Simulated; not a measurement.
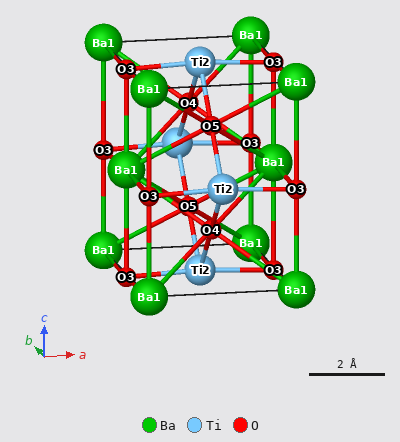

Figure 1. The structure (ball-and-stick view of the cell 2 times as large as that of the calculation, set on its symmetry axes, seen slightly off an axis; atoms are numbered from 1 in the order of the input). An atom can appear more than once, as a periodic image.

**Single-point calculation of BaTiO₃**

The run: single-point calculation of BaTiO₃ (Amm2, 5 atoms in the cell). Method and program: DFT, PBE, plane waves, PAW, no spin polarisation.

The structure derives from an entry of the Crystallography Open Database. Some settings of this run were made unusual or wrong on purpose. Figures and captions count atoms from 1; the log counts them from 0 in places.

**Input file**
```yaml
crystal:
  lattice:
    - [4.0192318615, 0.0, 0.0]
    - [0.0, 4.0192318615, 0.0]
    - [0.0, 0.0, 4.0192813204]
  atoms:
    - { symbol: Ba, position: [0.0, 0.0, 0.0] }
    - { symbol: Ti, position: [0.5, 0.5, 0.5] }
    - { symbol: O, position: [0.4824069174, 0.4824069174, 0.0] }
    - { symbol: O, position: [0.5, 0.0, 0.5] }
    - { symbol: O, position: [0.0, 0.5, 0.5] }
basis:
  ecutwfc: "50 eV"
kpoints:
  mp_grid: { grid: [8, 8, 8] }
hamiltonian:
  xc: pbe
scf:
  occupations: { method: gaussian, width: 0.05 }
  max_iter: 50
output:
  forces: true
  eigenvalues: true
  stress: true
```

Launch command:
```bash
dft run input.yaml --threads 2 --pin off --max-ram 5120MiB --backend cpu --events-out ev --progress --plain --runs-dir out
```

**Output**
```
Warning: basis.ecutwfc = 50 eV is below the records' recommended 420 eV, and the density's cutoff is lower with it unless basis.ecutrho_ratio is high enough to keep the records' density cutoff: compare with a run at a higher cutoff
Engine: dft, x86_64-unknown-linux-gnu
Pseudopotentials: kind: paw
Pseudopotential: Ba, paw, valence charge 10, recommended cutoff 420 eV (normal), Ba.paw
Pseudopotential: Ti, paw, valence charge 12, recommended cutoff 420 eV (normal), Ti.paw
Pseudopotential: O, paw, valence charge 6, recommended cutoff 420 eV (normal), O.paw
Functional definition: PBE
  parameter kappa = 0.804
  parameter beta = 0.06672455060314922
  exchange = pbe_x(kappa = kappa, mu = beta*pi^2/3)
  correlation = pbe_c(beta = beta)
Crystal: 5 atoms, lattice volume = 64.928 Å³
Basis set: ecut = 50 eV, 57 PW (Γ), exchange–correlation on 20×20×20 points (8 copies of the dense FFT grid, shifted against one another)
Bands: 25, of which v1, the nominal top of the filled ones, is band 20 counted from 1 (19 counted from 0)
Symmetry: 4 space group operations
Space group: Amm2 (ITA 38), of the structure as read, at distance tolerance 4.0e-5 Å
k-points: 105 of 512 (time reversal used)
Non-local potential: Ba, projectors of the file, l = 0: 3, l = 1: 2, l = 2: 2, l = 3: 2
Non-local potential: Ti, projectors of the file, l = 0: 3, l = 1: 2, l = 2: 3, l = 3: 1
Non-local potential: O, projectors of the file, l = 0: 2, l = 1: 2, l = 2: 1
PAW form: soft (Blöchl's): semilocal exchange-correlation on the pseudo side does not see the compensation charge
PAW one-centre angular grid: Ba, 194 points (default); XC on 64 Gauss nodes
PAW one-centre angular grid: Ti, 590 points (default); XC on 64 Gauss nodes
PAW one-centre angular grid: O, 110 points (default); XC on 64 Gauss nodes
Initial density: superposition of atomic densities (neutral atoms: chi_scale 0, normalization atom), corrected by the library's trained network
Initial wavefunctions: pseudopotential atomic-orbital guess
Functional: x = pbe(κ = 0.804, μ = 0.2195149727645171), c = pbe(β = 0.06672455060314922)
SCF iter   1: F=—  HF=-9793.739987 eV  |F-HF|=—  |Δ(HF+E_count)|=         —  Δρ=8.42e-1  dr2=4.15e2  ethr=1.77e-3  ⟨swp⟩=1.0  Hψ=5497  notcnv=0
preconditioner: auto → LDOS  [metal: Δε(μ)=0.037 eV  Ē_g=14.732 eV  σ=0.050 eV  W_gap=0.39  n_scr=18 (ndim 8)  ℏωp=27.6 eV  f_vac=0.039  D(μ)=1.35/eV (n_scr^D=6)  β→1.0]
SCF iter   2: F=—  HF=-9528.040325 eV  |F-HF|=—  |Δ(HF+E_count)|=    2.66e2  Δρ=1.30e-1  dr2=1.17e1  ethr=1.77e-3  ⟨swp⟩=5.3  Hψ=9854  notcnv=0  defer=67
SCF iter   3: F=—  HF=-9522.869967 eV  |F-HF|=—  |Δ(HF+E_count)|=    5.17e0  Δρ=3.55e-2  dr2=9.76e-1  ethr=1.77e-3  ⟨swp⟩=3.3  Hψ=6132  notcnv=0  defer=90
SCF iter   4: F=—  HF=-9522.389451 eV  |F-HF|=—  |Δ(HF+E_count)|=   4.81e-1  Δρ=9.34e-3  dr2=1.59e-1  ethr=1.77e-3  ⟨swp⟩=2.2  Hψ=5202  notcnv=0  defer=95
SCF iter   5: F=—  HF=-9522.340540 eV  |F-HF|=—  |Δ(HF+E_count)|=   4.89e-2  Δρ=3.90e-3  dr2=3.39e-2  ethr=3.97e-4  ⟨swp⟩=2.6  Hψ=4604  notcnv=0  defer=99
SCF iter   6: F=—  HF=-9522.329482 eV  |F-HF|=—  |Δ(HF+E_count)|=   1.11e-2  Δρ=4.97e-4  dr2=3.31e-4  ethr=8.48e-5  ⟨swp⟩=2.0  Hψ=4175  notcnv=0  defer=99
SCF iter   7: F=—  HF=-9522.329424 eV  |F-HF|=—  |Δ(HF+E_count)|=   5.84e-5  Δρ=8.06e-5  dr2=5.96e-6  ethr=8.29e-7  ⟨swp⟩=2.0  Hψ=3813  notcnv=0  defer=99
SCF iter   8: F=—  HF=-9522.191799 eV  |F-HF|=—  |Δ(HF+E_count)|=   1.38e-1  Δρ=1.07e-4  dr2=8.53e-6  ethr=1.49e-8  ⟨swp⟩=3.0  Hψ=5517  notcnv=0  defer=100
SCF iter   9: F=—  HF=-9522.191798 eV  |F-HF|=—  |Δ(HF+E_count)|=   1.07e-6  Δρ=8.57e-5  dr2=5.26e-6  ethr=1.49e-8  ⟨swp⟩=1.0  Hψ=2525  notcnv=0  defer=100
SCF iter  10: F=-9522.191797 eV  HF=-9522.191797 eV  |F-HF|=4.74e-8  |Δ(HF+E_count)|=   1.54e-6  Δρ=1.13e-5  dr2=9.45e-8  ethr=2.50e-10  ⟨swp⟩=7.9  Hψ=12882  notcnv=0
SCF 1 converged in 10 iterations: F = -9522.191797 eV  dr2 = 9.45e-8
  greatest PAW one-centre occupation: 1.158 electrons in one spin orbital (limit 2), on the Ba atom at site 0 (counted from 0), in its partial waves of l = 0
```

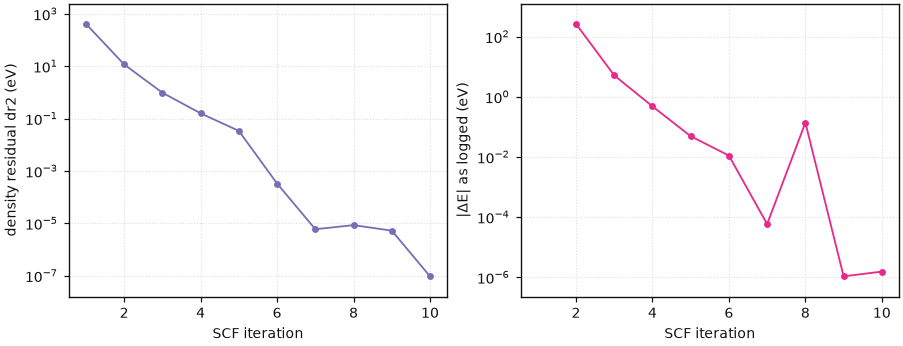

Figure 2. Convergence of the self-consistent field: density residual dr2 and size of the energy change against the SCF iteration. The residual falls almost steadily, with no more than small rises.

```
SCF converged after 10 iterations
Free energy (F): -9522.191797 eV
Harris-Foulkes:  -9522.191797 eV  (|F-HF|=4.74e-8)
Internal energy: -9522.191392 eV  (E = F + TS)
E sigma→0 (E₀):  -9522.191594 eV
Entropy (-TS):   -0.000405 eV (-0.081 meV/atom)
Fermi energy:    19.631892 eV
--- Per-component energies (eV) ---
  E_band       = -104.526772
  E_kinetic    = 810.946734
  E_local      = -753.309675  (includes V_loc(G=0)·N_el)
  E_nonlocal   = 84.559337
  E_hartree    = 209.285488
  E_xc         = -493.269727
  E_vxc        = -555.053048  (∫ρ·V_xc dr)
  E_paw        = -6571.413558  (= ΣΔE_a)
  E_vpaw       = -110.500335  (= ΣTr[D̂ρ^β])
  E_aug_tail   = 0.261191  (compensation charges beyond the density's cutoff)
  E_ewald      = -2809.251182
  E_smearing   = -0.000405  (= −TS)
  E_closure    = -0.000000  (closes the sum)
  Σ components = -9522.191797   (vs F -9522.191797, Δ=0.00e0)
--- Forces (eV/Å), atoms counted from 1 ---
  atom   1  Ba     0.57182836     0.57182836     0.00000000
  atom   2  Ti     0.91808344     0.91808344     0.00000000
  atom   3  O     -1.60389925    -1.60389925     0.00000000
  atom   4  O     -0.02899906     0.14314492     0.00000000
  atom   5  O      0.14314492    -0.02899906     0.00000000
  max |Σ_I F_I| component: 1.58e-4 eV/Å
--- Stress (GPa, compression-positive) ---
    -1089.602164       0.640690       0.000000
        0.640690   -1089.602164       0.000000
        0.000000       0.000000   -1093.120505
  P = ⅓ Tr σ = -1090.7749 GPa (-10907.749 kbar)
--- Band table (eV; the first three rows and the last of 105) ---
  k-point 0: bands = ["-86.9592", "-22.0617", "-22.0045", "-21.9830", "-17.4212", "-16.5358", "-16.4468", "-5.2663", "7.8460", "7.8713", "7.8739", "13.8346", "13.8773", "13.9144", "15.7143", "15.7214", "15.7834", "17.8041", "18.3819", "18.4383", "18.9332", "19.0103", "19.6513", "19.9304", "19.9694"]
  k-point 1: bands = ["-85.7231", "-21.0211", "-20.9654", "-18.0235", "-17.1520", "-16.1483", "-14.7265", "-5.2603", "7.8678", "7.8950", "8.4352", "13.5489", "13.6749", "15.0377", "15.5941", "15.6217", "16.2619", "18.0031", "18.4526", "18.5053", "19.0457", "20.1522", "20.2780", "20.4831", "20.8297"]
  k-point 2: bands = ["-86.1370", "-20.5209", "-20.3282", "-19.1702", "-18.1579", "-15.1919", "-14.7610", "-5.2426", "7.4357", "7.8906", "7.9235", "9.0046", "13.5164", "13.5731", "14.5312", "15.4139", "15.4249", "15.7177", "18.6965", "20.1883", "20.1980", "22.0987", "22.3633", "22.5534", "22.9923"]
  k-point 104: bands = ["-87.9494", "-21.6599", "-21.6542", "-21.6215", "-17.0061", "-17.0058", "-16.9746", "-5.0570", "4.6082", "4.7000", "5.5360", "5.6783", "5.6970", "5.6982", "13.9149", "13.9171", "13.9464", "17.7980", "17.8076", "17.8129", "22.3731", "22.3808", "22.3925", "25.9163", "26.0218"]
```

**What the run reported**

| quantity | value |
| --- | --- |
| outcome | converged |
| space group (tolerance 0.01 Å) | Amm2 (38) |
| electrons treated | 40 |
| free energy | −9522.1918 eV |
| Fermi energy | 19.632 eV |
| gap on the k-point mesh | none (metallic) |
| pressure | −1090.77 GPa |
| largest force (length of the vector) | 2.268 eV/Å |
| hardware | 2 threads of Intel Xeon @ 2.50GHz (Skylake/Cascade Lake), 32 GiB of memory available, shared host |
| wall time | 2.3 s (CPU time 4.3 s) |
| peak memory | 0.36 GiB |

The input was spoiled on purpose: a cutoff far too low (`basis.ecutwfc`). The plane-wave basis is far from complete, so energies, forces and above all the stress are wrong. The program still converged, but the numbers can't be taken as results for the intended system. The program warns: the cutoff is below the recommended one.
